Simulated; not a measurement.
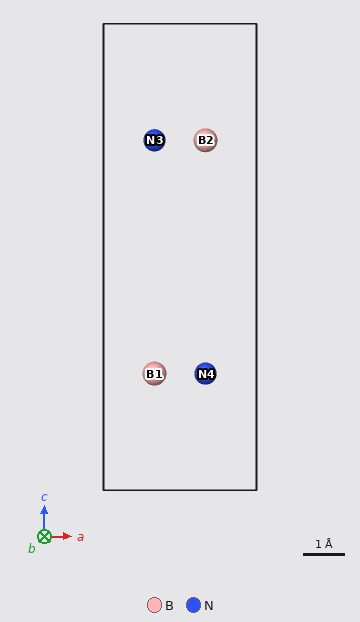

**Figure 1.** The input geometry (ball-and-stick view of the cell of the calculation, along the b axis; atoms are numbered from 1 in the order of the input).

**Single-point calculation, with input and output: BN**

BN (4 atoms in the cell), computed with DFT, PBE, dispersion d3bj, plane waves, PAW, no spin polarisation.

The structure derives from an entry of the Crystallography Open Database. Some settings of this run were made unusual or wrong on purpose. Figures and captions count atoms from 1; the log counts them from 0 in places.

What the program printed
```
Engine: dft, x86_64-unknown-linux-gnu
Pseudopotentials: kind: paw
Pseudopotential: B, paw, valence charge 3, recommended cutoff 420 eV (normal), B.paw
Pseudopotential: N, paw, valence charge 5, recommended cutoff 420 eV (normal), N.paw
Functional definition: PBE
  parameter kappa = 0.804
  parameter beta = 0.06672455060314922
  exchange = pbe_x(kappa = kappa, mu = beta*pi^2/3)
  correlation = pbe_c(beta = beta)
Crystal: 4 atoms, lattice volume = 189.172 Å³
Basis set: ecut = 420 eV, 3717 PW (Γ), exchange–correlation on 60×60×160 points (8 copies of the dense FFT grid, shifted against one another)
Bands: 12, of which v1, the nominal top of the filled ones, is band 8 counted from 1 (7 counted from 0)
Symmetry: 24 space group operations
Space group: P63/mmc (ITA 194), of the structure as read, at distance tolerance 5.7e-5 Å
k-points: 57 of 576
Non-local potential: B, projectors of the file, l = 0: 2, l = 1: 2, l = 2: 1
Non-local potential: N, projectors of the file, l = 0: 2, l = 1: 2, l = 2: 1
PAW form: soft (Blöchl's): semilocal exchange-correlation on the pseudo side does not see the compensation charge
PAW one-centre angular grid: B, 110 points (default); XC on 64 Gauss nodes
PAW one-centre angular grid: N, 110 points (default); XC on 64 Gauss nodes
Initial density: superposition of atomic densities (neutral atoms: chi_scale 0, normalization atom), corrected by the library's trained network
Initial wavefunctions: pseudopotential atomic-orbital guess
Functional: x = pbe(κ = 0.804, μ = 0.2195149727645171), c = pbe(β = 0.06672455060314922)
SCF iter   1: F=—  HF=-1060.811056 eV  |F-HF|=—  |Δ(HF+E_count)|=         —  Δρ=7.02e-3  dr2=3.85e-2  ethr=1.77e-3  ⟨swp⟩=5.3  Hψ=3362  notcnv=0
preconditioner: auto → LDOS  [metal: Δε(μ)=0.009 eV  Ē_g=5.601 eV  σ=0.050 eV  W_gap=0.10  n_scr=24 (ndim 8)  ℏωp=10.8 eV  f_vac=0.390  D(μ)=16.03/eV (n_scr^D=188)  β→1.0]
SCF iter   2: F=—  HF=-1060.816989 eV  |F-HF|=—  |Δ(HF+E_count)|=   5.93e-3  Δρ=4.11e-3  dr2=3.73e-2  ethr=2.41e-4  ⟨swp⟩=3.0  Hψ=1814  notcnv=0
SCF iter   3: F=—  HF=-1060.810364 eV  |F-HF|=—  |Δ(HF+E_count)|=   6.63e-3  Δρ=9.78e-4  dr2=9.43e-4  ethr=2.33e-4  ⟨swp⟩=2.0  Hψ=1103  notcnv=0
SCF iter   4: F=—  HF=-1060.812207 eV  |F-HF|=—  |Δ(HF+E_count)|=   1.84e-3  Δρ=4.93e-4  dr2=5.40e-4  ethr=5.90e-6  ⟨swp⟩=2.0  Hψ=1238  notcnv=0
SCF iter   5: F=—  HF=-1060.812245 eV  |F-HF|=—  |Δ(HF+E_count)|=   3.87e-5  Δρ=3.19e-4  dr2=2.39e-4  ethr=3.37e-6  ⟨swp⟩=1.2  Hψ=694  notcnv=0
SCF iter   6: F=—  HF=-1060.812233 eV  |F-HF|=—  |Δ(HF+E_count)|=   1.26e-5  Δρ=9.90e-5  dr2=2.23e-5  ethr=1.49e-6  ⟨swp⟩=2.1  Hψ=928  notcnv=0
SCF iter   7: F=—  HF=-1060.812288 eV  |F-HF|=—  |Δ(HF+E_count)|=   5.56e-5  Δρ=1.02e-5  dr2=3.47e-7  ethr=1.39e-7  ⟨swp⟩=2.9  Hψ=1114  notcnv=0
SCF iter   8: F=-1060.812288 eV  HF=-1060.812288 eV  |F-HF|=1.28e-9  |Δ(HF+E_count)|=   2.13e-8  Δρ=1.66e-6  dr2=4.33e-9  ethr=6.25e-10  ⟨swp⟩=5.0  Hψ=3130  notcnv=0
SCF 1 converged in 8 iterations: F = -1060.812288 eV  dr2 = 4.33e-9
  greatest PAW one-centre occupation: 0.841 electrons in one spin orbital (limit 2), on the N atom at site 3 (counted from 0), in its partial waves of l = 0
```

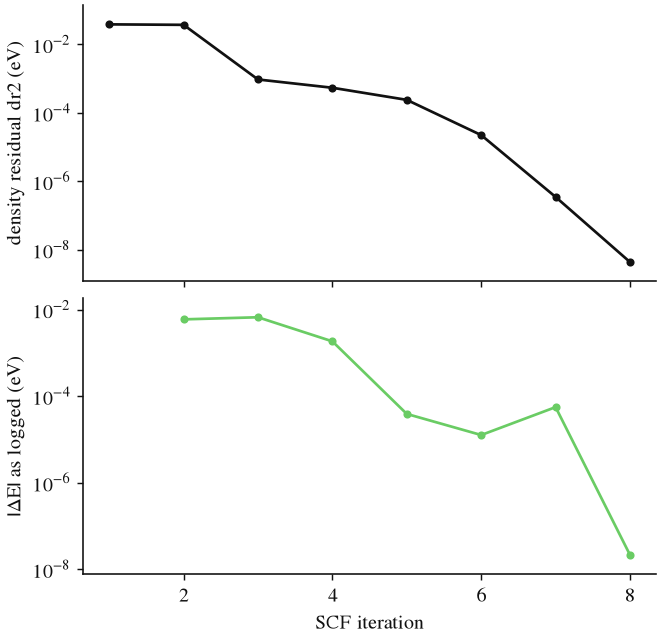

**Figure 2.** Convergence of the self-consistent field: density residual dr2 and size of the energy change against the SCF iteration. The residual falls at every step.

```
SCF converged after 8 iterations
Free energy (F): -1060.812288 eV
Harris-Foulkes:  -1060.812288 eV  (|F-HF|=1.28e-9)
Internal energy: -1060.795405 eV  (E = F + TS)
E sigma→0 (E₀):  -1060.803846 eV
Entropy (-TS):   -0.016884 eV (-4.221 meV/atom)
Fermi energy:    -3.734629 eV
--- Per-component energies (eV) ---
  E_band       = -129.172894
  E_kinetic    = 286.145269
  E_local      = -927.755519  (includes V_loc(G=0)·N_el)
  E_nonlocal   = 126.260255
  E_hartree    = 310.020511
  E_xc         = -160.061091
  E_vxc        = -196.106804  (∫ρ·V_xc dr)
  E_paw        = -406.482320  (= ΣΔE_a)
  E_vpaw       = -37.757750  (= ΣTr[D̂ρ^β])
  E_aug_tail   = 0.000153  (compensation charges beyond the density's cutoff)
  E_ewald      = -288.686821
  E_disp       = -0.235841  (pairwise vdW)
  E_smearing   = -0.016884  (= −TS)
  E_closure    = -0.000000  (closes the sum)
  Σ components = -1060.812288   (vs F -1060.812288, Δ=0.00e0)
--- Forces (eV/Å), atoms counted from 1 ---
  atom   1  B     -0.00000000    -0.00000000    -0.00000000
  atom   2  B      0.00000000     0.00000000     0.00000000
  atom   3  N     -0.00000000    -0.00000000    -0.00000000
  atom   4  N      0.00000000     0.00000000     0.00000000
  max |Σ_I F_I| component: 2.78e-17 eV/Å
--- Stress (GPa, compression-positive) ---
      -13.648054       0.000000      -0.000000
        0.000000     -13.648054      -0.000000
       -0.000000      -0.000000      -0.161938
  P = ⅓ Tr σ = -9.1527 GPa (-91.527 kbar)
--- Band table (eV; the first three rows and the last of 57) ---
  k-point 0: bands = ["-15.4742", "-15.4726", "-7.2065", "-7.1886", "-4.4783", "-4.4783", "-4.4767", "-4.4767", "-4.3145", "-4.1911", "-1.2290", "-1.1291"]
  k-point 1: bands = ["-15.4740", "-15.4729", "-7.2039", "-7.1913", "-4.4782", "-4.4782", "-4.4768", "-4.4768", "-4.2967", "-4.2095", "-1.2172", "-1.1471"]
  k-point 2: bands = ["-15.4734", "-15.4734", "-7.1977", "-7.1977", "-4.4774", "-4.4774", "-4.4774", "-4.4774", "-4.2532", "-4.2532", "-1.1848", "-1.1848"]
  k-point 56: bands = ["-15.2864", "-15.2864", "-8.3514", "-8.3514", "-5.3854", "-5.3854", "-3.6514", "-3.6514", "-2.5207", "-2.5207", "-1.8098", "-1.8098"]
```

The run was set up as follows.

Input file
```yaml
crystal:
  lattice:
    - [4.35756299, 0.0, 0.0]
    - [-2.17878149, 3.77376024, 0.0]
    - [0.0, 0.0, 11.50370594]
  atoms:
    - { symbol: B, position: [0.3333333333, 0.6666666667, 0.25] }
    - { symbol: B, position: [0.6666666667, 0.3333333333, 0.75] }
    - { symbol: "N", position: [0.3333333333, 0.6666666667, 0.75] }
    - { symbol: "N", position: [0.6666666667, 0.3333333333, 0.25] }
basis:
  ecutwfc: 420
kpoints:
  mp_grid: { grid: [12, 12, 4] }
hamiltonian:
  xc: pbe
  dispersion: d3bj
scf:
  occupations: { method: gaussian, width: 0.05 }
  max_iter: 75
output:
  forces: true
  eigenvalues: true
  stress: true
```

Launched with:
```bash
dft run input.yaml --threads 2 --pin off --max-ram 5120MiB --backend cpu --events-out ev --progress --plain --runs-dir out
```

Outcome

| quantity | value |
| --- | --- |
| outcome | converged |
| space group (tolerance 0.01 Å) | P6₃/mmc (194) |
| electrons treated | 16 |
| free energy | −1060.8123 eV |
| Fermi energy | −3.735 eV |
| gap on the k-point mesh | none (metallic) |
| pressure | −9.15 GPa |
| largest force (length of the vector) | under 0.001 eV/Å |
| hardware | 2 threads of Intel Xeon @ 2.50GHz (Skylake/Cascade Lake), 189 GiB of memory available, shared host |
| wall time | 10 s (CPU time 17 s) |
| peak memory | 0.48 GiB |

The input was spoiled on purpose: a lattice typed in bohr (`crystal.lattice`). Numbers in bohr are read as ångström, so the cell is 1.89 times too large and the atoms hardly bond. The program still converged, but the numbers can't be taken as results for the intended system.
